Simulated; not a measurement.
Molecular dynamics of C₄H₁₀F₂GeO₂ (part 1 of 2)

The run: molecular dynamics of C₄H₁₀F₂GeO₂. Method and program: RKS BLYP-d3bj/6-31G*.

The geometry comes from this level: PBE0-D4/def2-TZVP.

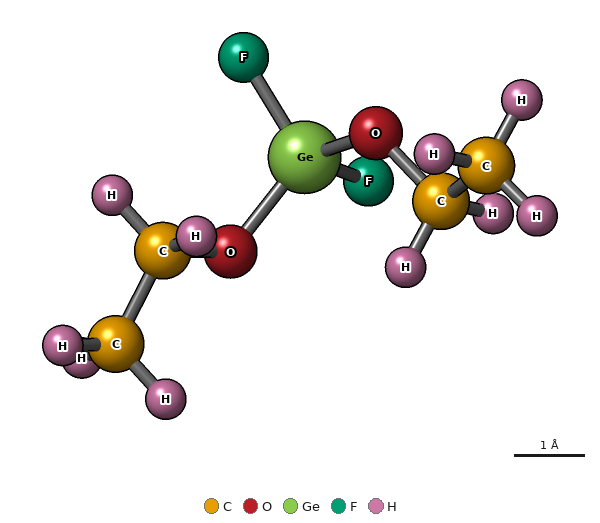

Figure 1. The structure as given in the input (ball-and-stick view, seen at a tilt). Sticks mark near contacts.

The input
```yaml
crystal:
  periodic: [false, false, false]
  atoms:
    - {symbol: C, position_ang: [2.423326, 0.200687, -2.088836]}
    - {symbol: C, position_ang: [1.070418, 0.665915, -1.618540]}
    - {symbol: O, position_ang: [1.199841, 1.128866, -0.272580]}
    - {symbol: Ge, position_ang: [-0.215502, 1.601416, 0.617549]}
    - {symbol: F, position_ang: [-1.038239, 2.880731, -0.163385]}
    - {symbol: F, position_ang: [0.357902, 2.190149, 2.116893]}
    - {symbol: O, position_ang: [-1.400964, 0.351778, 0.845384]}
    - {symbol: C, position_ang: [-1.051937, -0.836742, 1.558372]}
    - {symbol: C, position_ang: [-2.216382, -1.788903, 1.485833]}
    - {symbol: H, position_ang: [3.144846, 1.018331, -2.044971]}
    - {symbol: H, position_ang: [2.789048, -0.615572, -1.463123]}
    - {symbol: H, position_ang: [2.361808, -0.153150, -3.120687]}
    - {symbol: H, position_ang: [0.699818, 1.478078, -2.253874]}
    - {symbol: H, position_ang: [0.343557, -0.154301, -1.667966]}
    - {symbol: H, position_ang: [-0.155736, -1.291778, 1.118771]}
    - {symbol: H, position_ang: [-0.822076, -0.587737, 2.600347]}
    - {symbol: H, position_ang: [-2.439746, -2.046032, 0.448776]}
    - {symbol: H, position_ang: [-1.985569, -2.707955, 2.029717]}
    - {symbol: H, position_ang: [-3.106312, -1.338178, 1.928416]}
basis:
  gaussian: {orbitals: "6-31G*"}
hamiltonian: {xc: {name: BLYP}, dispersion: d3bj}
md: {timestep: 0.5 fs, n_steps: 50, ensemble: nvt_nose_hoover, temperature: 1000, initial_velocities: maxwell_boltzmann, seed: 206}
```

Command:
```bash
dft run in.yaml --threads 4 --pin off --events-out ev --progress --plain --max-ram 46080MiB --backend cpu
```

What the program printed
```
Functional definition: BLYP
  name "BLYP"
  cite "Becke, Phys. Rev. A 38, 3098 (1988) doi:10.1103/PhysRevA.38.3098"
  cite "Lee, Yang & Parr, Phys. Rev. B 37, 785 (1988) doi:10.1103/PhysRevB.37.785"
  parameter beta = 0.0042
  parameter a = 0.04918
  parameter b = 0.132
  parameter c = 0.2533
  parameter d = 0.349
  exchange = b88_x(beta = beta)
  correlation = lyp_c(a = a, b = b, c = c, d = d)
1997 factors; their error is unknown
mean field evaluation 1: about -70329.9657 eV, gradient 1.0e2 eV
mean field evaluation 2: about -70278.7003 eV, gradient 1.9e2 eV
mean field evaluation 4: about -70349.7717 eV, gradient 1.4e1 eV
mean field evaluation 8: about -70350.0681 eV, gradient 3.2e-1 eV
mean field evaluation 16: about -70349.9493 eV, gradient 2.1e-3 eV
mean field -70349.94927316 eV, -2585.3129508804 hartree, gradient 5.9e-5 eV, S^2 0.000000; 0 other end points of the search recorded, 0 dependent functions left out
the calculation of the forces begins
reference -70349.94968302 eV, -2585.3129659426 hartree; 50, 50 occupied and 125, 125 virtual orbitals, 1997 factors
md step     0: t =     0.00 fs  T =  1000.0 K  F+E_penalty+E_count = -70350.77450401 eV  E_kin = 2.197420 eV  conserved = -70348.57708402 eV  (32 SCF iters)
these checks for a lower state are left out or cut short: starts, cluster_reference, orbital_swaps, neighbouring_geometries, increment
1997 factors; their error is unknown
mean field -70349.89861554 eV, -2585.3110892471 hartree, gradient 1.2e-5 eV, S^2 0.000000; 0 other end points of the search recorded, 0 dependent functions left out
the calculation of the forces begins
reference -70349.89902525 eV, -2585.3111043039 hartree; 50, 50 occupied and 125, 125 virtual orbitals, 1997 factors
md step     1: t =     0.50 fs  T =   977.4 K  F+E_penalty+E_count = -70350.72415994 eV  E_kin = 2.147720 eV  conserved = -70348.57643993 eV  (33 SCF iters, 3 dispersion substeps)
[... from here on the SCF iterations and repeated set-up lines of each step are left out, up to the last step ...]
md step     2: t =     1.00 fs  T =   927.4 K  F+E_penalty+E_count = -70350.61238727 eV  E_kin = 2.037815 eV  conserved = -70348.57457550 eV  (32 SCF iters, 3 dispersion substeps)
md step     3: t =     1.50 fs  T =   863.2 K  F+E_penalty+E_count = -70350.46896121 eV  E_kin = 1.896823 eV  conserved = -70348.57215114 eV  (33 SCF iters, 3 dispersion substeps)
md step     4: t =     2.00 fs  T =   801.6 K  F+E_penalty+E_count = -70350.33159967 eV  E_kin = 1.761358 eV  conserved = -70348.57027689 eV  (33 SCF iters, 3 dispersion substeps)
md step     5: t =     2.50 fs  T =   755.2 K  F+E_penalty+E_count = -70350.22932891 eV  E_kin = 1.659580 eV  conserved = -70348.56982109 eV  (33 SCF iters, 3 dispersion substeps)
md step     6: t =     3.00 fs  T =   727.7 K  F+E_penalty+E_count = -70350.16968348 eV  E_kin = 1.599055 eV  conserved = -70348.57075599 eV  (34 SCF iters, 3 dispersion substeps)
md step     7: t =     3.50 fs  T =   713.1 K  F+E_penalty+E_count = -70350.13892421 eV  E_kin = 1.566880 eV  conserved = -70348.57224636 eV  (34 SCF iters, 3 dispersion substeps)
md step     8: t =     4.00 fs  T =   701.3 K  F+E_penalty+E_count = -70350.11410487 eV  E_kin = 1.541038 eV  conserved = -70348.57336576 eV  (34 SCF iters, 3 dispersion substeps)
md step     9: t =     4.50 fs  T =   684.3 K  F+E_penalty+E_count = -70350.07695593 eV  E_kin = 1.503694 eV  conserved = -70348.57367739 eV  (34 SCF iters, 3 dispersion substeps)
md step    10: t =     5.00 fs  T =   659.1 K  F+E_penalty+E_count = -70350.02103710 eV  E_kin = 1.448319 eV  conserved = -70348.57327032 eV  (34 SCF iters, 3 dispersion substeps)
md step    11: t =     5.50 fs  T =   627.7 K  F+E_penalty+E_count = -70349.95107489 eV  E_kin = 1.379303 eV  conserved = -70348.57247922 eV  (34 SCF iters, 3 dispersion substeps)
md step    12: t =     6.00 fs  T =   595.0 K  F+E_penalty+E_count = -70349.87828499 eV  E_kin = 1.307548 eV  conserved = -70348.57161694 eV  (34 SCF iters, 3 dispersion substeps)
md step    13: t =     6.50 fs  T =   567.0 K  F+E_penalty+E_count = -70349.81562588 eV  E_kin = 1.245832 eV  conserved = -70348.57086352 eV  (34 SCF iters, 3 dispersion substeps)
md step    14: t =     7.00 fs  T =   548.7 K  F+E_penalty+E_count = -70349.77482967 eV  E_kin = 1.205826 eV  conserved = -70348.57028180 eV  (34 SCF iters, 3 dispersion substeps)
md step    15: t =     7.50 fs  T =   544.6 K  F+E_penalty+E_count = -70349.76513778 eV  E_kin = 1.196755 eV  conserved = -70348.56989192 eV  (34 SCF iters, 3 dispersion substeps)
md step    16: t =     8.00 fs  T =   557.3 K  F+E_penalty+E_count = -70349.79268787 eV  E_kin = 1.224703 eV  conserved = -70348.56975547 eV  (34 SCF iters, 3 dispersion substeps)
md step    17: t =     8.50 fs  T =   587.7 K  F+E_penalty+E_count = -70349.85939587 eV  E_kin = 1.291463 eV  conserved = -70348.57000323 eV  (34 SCF iters, 3 dispersion substeps)
md step    18: t =     9.00 fs  T =   633.7 K  F+E_penalty+E_count = -70349.96094849 eV  E_kin = 1.392584 eV  conserved = -70348.57078123 eV  (33 SCF iters, 3 dispersion substeps)
md step    19: t =     9.50 fs  T =   689.7 K  F+E_penalty+E_count = -70350.08476979 eV  E_kin = 1.515466 eV  conserved = -70348.57212338 eV  (34 SCF iters, 3 dispersion substeps)
md step    20: t =    10.00 fs  T =   746.0 K  F+E_penalty+E_count = -70350.20982562 eV  E_kin = 1.639275 eV  conserved = -70348.57383193 eV  (34 SCF iters, 3 dispersion substeps)
md step    21: t =    10.50 fs  T =   791.1 K  F+E_penalty+E_count = -70350.30994179 eV  E_kin = 1.738279 eV  conserved = -70348.57545963 eV  (34 SCF iters, 3 dispersion substeps)
md step    22: t =    11.00 fs  T =   814.0 K  F+E_penalty+E_count = -70350.36080626 eV  E_kin = 1.788734 eV  conserved = -70348.57642571 eV  (34 SCF iters, 3 dispersion substeps)
md step    23: t =    11.50 fs  T =   808.9 K  F+E_penalty+E_count = -70350.34880467 eV  E_kin = 1.777494 eV  conserved = -70348.57624543 eV  (34 SCF iters, 3 dispersion substeps)
md step    24: t =    12.00 fs  T =   777.6 K  F+E_penalty+E_count = -70350.27810135 eV  E_kin = 1.708792 eV  conserved = -70348.57482833 eV  (34 SCF iters, 3 dispersion substeps)
md step    25: t =    12.50 fs  T =   730.4 K  F+E_penalty+E_count = -70350.17152282 eV  E_kin = 1.604921 eV  conserved = -70348.57269563 eV  (34 SCF iters, 3 dispersion substeps)
md step    26: t =    13.00 fs  T =   681.8 K  F+E_penalty+E_count = -70350.06231351 eV  E_kin = 1.498124 eV  conserved = -70348.57084293 eV  (34 SCF iters, 3 dispersion substeps)
md step    27: t =    13.50 fs  T =   644.5 K  F+E_penalty+E_count = -70349.97914174 eV  E_kin = 1.416191 eV  conserved = -70348.57015357 eV  (34 SCF iters, 3 dispersion substeps)
md step    28: t =    14.00 fs  T =   623.4 K  F+E_penalty+E_count = -70349.93299748 eV  E_kin = 1.369969 eV  conserved = -70348.57078050 eV  (34 SCF iters, 3 dispersion substeps)
md step    29: t =    14.50 fs  T =   614.8 K  F+E_penalty+E_count = -70349.91475834 eV  E_kin = 1.350969 eV  conserved = -70348.57210496 eV  (34 SCF iters, 3 dispersion substeps)
md step    30: t =    15.00 fs  T =   609.7 K  F+E_penalty+E_count = -70349.90408193 eV  E_kin = 1.339697 eV  conserved = -70348.57328274 eV  (34 SCF iters, 3 dispersion substeps)
md step    31: t =    15.50 fs  T =   599.6 K  F+E_penalty+E_count = -70349.88198422 eV  E_kin = 1.317682 eV  conserved = -70348.57380236 eV  (34 SCF iters, 3 dispersion substeps)
md step    32: t =    16.00 fs  T =   580.4 K  F+E_penalty+E_count = -70349.83895416 eV  E_kin = 1.275436 eV  conserved = -70348.57363245 eV  (34 SCF iters, 3 dispersion substeps)
md step    33: t =    16.50 fs  T =   552.3 K  F+E_penalty+E_count = -70349.77603613 eV  E_kin = 1.213733 eV  conserved = -70348.57303335 eV  (34 SCF iters, 3 dispersion substeps)
md step    34: t =    17.00 fs  T =   519.0 K  F+E_penalty+E_count = -70349.70132711 eV  E_kin = 1.140363 eV  conserved = -70348.57230315 eV  (34 SCF iters, 3 dispersion substeps)
md step    35: t =    17.50 fs  T =   485.1 K  F+E_penalty+E_count = -70349.62559031 eV  E_kin = 1.065901 eV  conserved = -70348.57162654 eV  (34 SCF iters, 3 dispersion substeps)
md step    36: t =    18.00 fs  T =   455.4 K  F+E_penalty+E_count = -70349.55933088 eV  E_kin = 1.000804 eV  conserved = -70348.57105110 eV  (34 SCF iters, 3 dispersion substeps)
md step    37: t =    18.50 fs  T =   434.3 K  F+E_penalty+E_count = -70349.51180821 eV  E_kin = 0.954362 eV  conserved = -70348.57055352 eV  (34 SCF iters, 3 dispersion substeps)
md step    38: t =    19.00 fs  T =   425.3 K  F+E_penalty+E_count = -70349.49110237 eV  E_kin = 0.934660 eV  conserved = -70348.57013908 eV  (34 SCF iters, 3 dispersion substeps)
md step    39: t =    19.50 fs  T =   431.5 K  F+E_penalty+E_count = -70349.50377588 eV  E_kin = 0.948167 eV  conserved = -70348.56992230 eV  (35 SCF iters, 3 dispersion substeps)
md step    40: t =    20.00 fs  T =   454.1 K  F+E_penalty+E_count = -70349.55298641 eV  E_kin = 0.997843 eV  conserved = -70348.57012090 eV  (34 SCF iters, 3 dispersion substeps)
md step    41: t =    20.50 fs  T =   491.5 K  F+E_penalty+E_count = -70349.63522178 eV  E_kin = 1.080009 eV  conserved = -70348.57092999 eV  (34 SCF iters, 3 dispersion substeps)
md step    42: t =    21.00 fs  T =   537.8 K  F+E_penalty+E_count = -70349.73755445 eV  E_kin = 1.181763 eV  conserved = -70348.57234183 eV  (34 SCF iters, 3 dispersion substeps)
md step    43: t =    21.50 fs  T =   583.2 K  F+E_penalty+E_count = -70349.83804305 eV  E_kin = 1.281487 eV  conserved = -70348.57404390 eV  (34 SCF iters, 3 dispersion substeps)
md step    44: t =    22.00 fs  T =   616.1 K  F+E_penalty+E_count = -70349.91070572 eV  E_kin = 1.353742 eV  conserved = -70348.57548268 eV  (34 SCF iters, 3 dispersion substeps)
md step    45: t =    22.50 fs  T =   626.9 K  F+E_penalty+E_count = -70349.93407452 eV  E_kin = 1.377634 eV  conserved = -70348.57605590 eV  (34 SCF iters, 3 dispersion substeps)
md step    46: t =    23.00 fs  T =   612.4 K  F+E_penalty+E_count = -70349.90030532 eV  E_kin = 1.345658 eV  conserved = -70348.57538223 eV  (34 SCF iters, 3 dispersion substeps)
md step    47: t =    23.50 fs  T =   577.4 K  F+E_penalty+E_count = -70349.82065159 eV  E_kin = 1.268898 eV  conserved = -70348.57359060 eV  (34 SCF iters, 3 dispersion substeps)
md step    48: t =    24.00 fs  T =   534.5 K  F+E_penalty+E_count = -70349.72307940 eV  E_kin = 1.174533 eV  conserved = -70348.57143972 eV  (34 SCF iters, 3 dispersion substeps)
md step    49: t =    24.50 fs  T =   498.1 K  F+E_penalty+E_count = -70349.64062143 eV  E_kin = 1.094525 eV  conserved = -70348.56999831 eV  (34 SCF iters, 3 dispersion substeps)
these checks for a lower state are left out or cut short: starts, cluster_reference, orbital_swaps, neighbouring_geometries, increment
1997 factors; their error is unknown
mean field evaluation 416: about -70348.8007 eV, gradient 4.3e-1 eV
mean field -70348.80107876 eV, -2585.2707555144 hartree, gradient 1.9e-5 eV, S^2 0.000000; 0 other end points of the search recorded, 0 dependent functions left out
the calculation of the forces begins
reference -70348.80149252 eV, -2585.2707707198 hartree; 50, 50 occupied and 125, 125 virtual orbitals, 1997 factors
1997 factors; their error is unknown
mean field -70348.80107876 eV, -2585.2707555144 hartree, gradient 4.4e-5 eV, S^2 0.000000; 1 other end points of the search recorded, 0 dependent functions left out
the calculation of the forces begins
reference -70348.80149252 eV, -2585.2707707197 hartree; 50, 50 occupied and 125, 125 virtual orbitals, 1997 factors
md step    50: t =    25.00 fs  T =   478.0 K  F+E_penalty+E_count = -70349.59549584 eV  E_kin = 1.050443 eV  conserved = -70348.56993576 eV  (36 SCF iters, 3 dispersion substeps)
```

The run behind this (19 atoms in its input) took 3.5 min of wall time on 4 threads of AMD EPYC 7R13. The host was shared, so the time is rough. The program was a development build.
